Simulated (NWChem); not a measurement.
**B3LYP/def2-TZVPPD run of NH3 (ammonia)**

What is the energy change on altering one bond length of NH3 (ammonia) at B3LYP/def2-TZVPPD? 

The results are computed with NWChem 7.3.0.

1 further run of the same task is left out (set aside as unsound or not needed). Runs told in other sessions of the task aren't counted.

**What was measured.**

NIST CCCBDB quotes, for the gas: dipole moment 1.47 D.

How close the calculation comes is told below.

**1. The molecule**

The species is NH3 (4 atoms), meant as a singlet with charge 0. As SMILES, `N`. The coordinates come from a PBE0-D4/def2-TZVP relaxation.

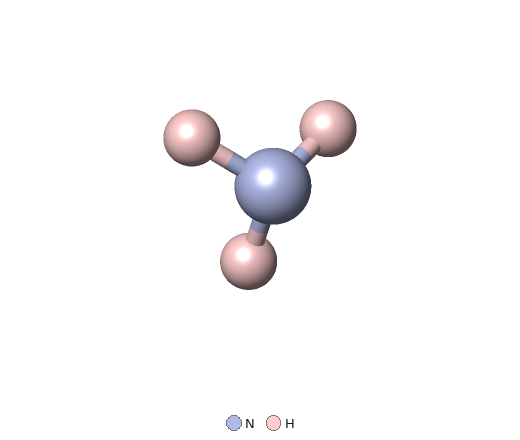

Viewed from a chosen angle; nitrogen light blue, hydrogen pink.

**2. Energy and forces at B3LYP/def2-TZVPPD**

Input file nw.nw:

```
start nw
memory stack 880 mb heap 220 mb global 1100 mb

geometry noautosym nocenter noautoz
N     -0.069910     0.249470     0.110930
H      0.490470    -0.301820     0.749180
H     -0.887480    -0.301940    -0.118910
H      0.466920     0.354280    -0.741200
end

basis spherical bse
N library def2-TZVPPD
H library def2-TZVPPD
end

dft
xc b3lyp
grid xfine
convergence energy 1e-08
iterations 100
mulliken
end

task dft gradient
```

On the command line:

```
$ nwchem nw.nw > nw.out
```

What it wrote:

```text
[...]
          Wavefunction type:  closed shell.
          No. of atoms     :     4
          No. of electrons :    10
[...]
          Charge           :     0
          Spin multiplicity:     1
[...]
          AO basis - number of functions:    88
[...]
              XC Information
              --------------
                         B3LYP Method XC Potential
                     Hartree-Fock (Exact) Exchange  0.200
                        Slater Exchange Functional  0.800 local
                    Becke 1988 Exchange Functional  0.720 non-local
              Lee-Yang-Parr Correlation Functional  0.810
                  VWN I RPA Correlation Functional  0.190 local
[...]
 d= 0,ls=0.0,diis     1    -56.5636268511 -6.85D+01  5.66D-03  2.82D-01     2.4
[...]
 d= 0,ls=0.0,diis     7    -56.5902918950 -1.99D-09  3.16D-07  6.84D-11    14.9
         Total DFT energy =      -56.590291895046
      One electron energy =      -99.682424251214
           Coulomb energy =       39.174092047368
    Exchange-Corr. energy =       -8.031499568164
 Nuclear repulsion energy =       11.949539876964
[...]
      Total Density - Mulliken Population Analysis
     ---------------------------------------------
    Atom       Charge   Shell Charges
 -----------   ------   -------------------------------------------------------
    1 N    7     7.33   0.82  1.15  0.57  0.75  0.26  0.03  1.57  1.47  0.69  0.01  0.01  0.00  0.00
    2 H    1     0.89   0.28  0.44  0.07  0.02  0.05  0.04  0.00
    3 H    1     0.89   0.28  0.44  0.07  0.02  0.05  0.04  0.00
    4 H    1     0.89   0.28  0.44  0.07  0.02  0.05  0.04  0.00
[...]
  wavefunction    = closed shell
                         DFT ENERGY GRADIENTS
    atom               coordinates                        gradient
                 x          y          z           x          y          z
   1 N      -0.132111   0.471430   0.209627    0.000045  -0.000172  -0.000079
   2 H       0.926854  -0.570357   1.415745   -0.000283   0.000184  -0.000428
   3 H      -1.677094  -0.570584  -0.224707    0.000511   0.000186   0.000072
   4 H       0.882351   0.669492  -1.400665   -0.000274  -0.000197   0.000436
[...]
```

It took 20 s on 1 thread of Intel Xeon Platinum 8259CL at 2.50GHz (Skylake/Cascade Lake), shared host; peak memory 0.14 GiB.

**3. The distorted shape: a single-point energy at B3LYP/def2-TZVPPD**

Input file m1.nw:

```
start m1
title "H3N energy"
memory 2200 mb
geometry units bohr noautosym nocenter noautoz
 N  -0.63938694  0.37238943  1.01484529
 H   0.41957778 -0.66939769  2.22096299
 H  -2.18437033 -0.66962445  0.58051064
 H   0.88235092  0.66949217 -1.40066500
end
basis spherical bse
 * library def2-TZVPPD
end
dft
 xc b3lyp
 mult 1
 grid xfine
 convergence energy 1e-08
 maxiter 100
 mulliken
 noprint "final vectors analysis"
end
task dft energy
```

On the command line:

```
$ nwchem m1.nw > m1.out
```

What it wrote:

```text
[...]
          Wavefunction type:  closed shell.
          No. of atoms     :     4
          No. of electrons :    10
[...]
          Charge           :     0
          Spin multiplicity:     1
[...]
          AO basis - number of functions:    88
[...]
              XC Information
              --------------
                         B3LYP Method XC Potential
                     Hartree-Fock (Exact) Exchange  0.200
                        Slater Exchange Functional  0.800 local
                    Becke 1988 Exchange Functional  0.720 non-local
              Lee-Yang-Parr Correlation Functional  0.810
                  VWN I RPA Correlation Functional  0.190 local
[...]
 d= 0,ls=0.0,diis     1    -56.4713897554 -6.71D+01  6.28D-03  2.90D-01     2.4
[...]
 d= 0,ls=0.0,diis     8    -56.5072721941  9.72D-09  1.37D-06  1.25D-07    17.0
         Total DFT energy =      -56.507272194141
      One electron energy =      -97.023671926584
           Coulomb energy =       37.806246676998
    Exchange-Corr. energy =       -7.884322509149
 Nuclear repulsion energy =       10.594475564594
[...]
      Total Density - Mulliken Population Analysis
     ---------------------------------------------
    Atom       Charge   Shell Charges
 -----------   ------   -------------------------------------------------------
    1 N    7     7.37   0.82  1.15  0.59  0.80  0.28  0.02  1.47  1.46  0.77  0.00  0.01  0.00  0.00
    2 H    1     0.88   0.28  0.43  0.06  0.02  0.04  0.05  0.00
    3 H    1     0.88   0.28  0.43  0.06  0.02  0.04  0.05  0.00
    4 H    1     0.86   0.17  0.43  0.22  0.00  0.02  0.02  0.00
[...]
```

Run time: 18 s. Hardware: 1 thread of Intel Xeon Platinum 8259CL at 2.50GHz (Skylake/Cascade Lake), shared host; peak memory 0.12 GiB.

**4. Results**

Level: B3LYP/def2-TZVPPD.

```
                                                         quantity         value
                                        first shape: total energy  -56.59029 Eh
                                       first shape: dipole moment        1.50 D
                                         first shape: HOMO energy      -7.45 eV
                                         first shape: LUMO energy      -0.01 eV
                                       first shape: HOMO–LUMO gap       7.45 eV
                            first shape: largest force on an atom    0.028 eV/Å
                                    distorted shape: total energy  -56.50727 Eh
                                   distorted shape: dipole moment        1.39 D
energy change with the N1–H4 bond stretched from 1.013 to 1.519 Å      2.259 eV
```

In words: One bond (distorted shape) is far stretched, which a spin-restricted single reference describes badly; a broken-symmetry solution may lie lower. With the N1–H4 bond stretched from 1.013 to 1.519 Å the energy rises by 2.26 eV (218 kJ/mol). A restricted reference can't describe the breaking bond well at this length. Mulliken charges (first shape) run from -0.33 on N1 to +0.11 on H2; in a basis this large or diffuse they mean little. The measured dipole moment is 1.47 D (NIST CCCBDB); the computed value is 0.03 D (2.1 %) too high. Mulliken charges (distorted shape) run from -0.37 on N1 to +0.14 on H4; in a basis this large or diffuse they mean little.
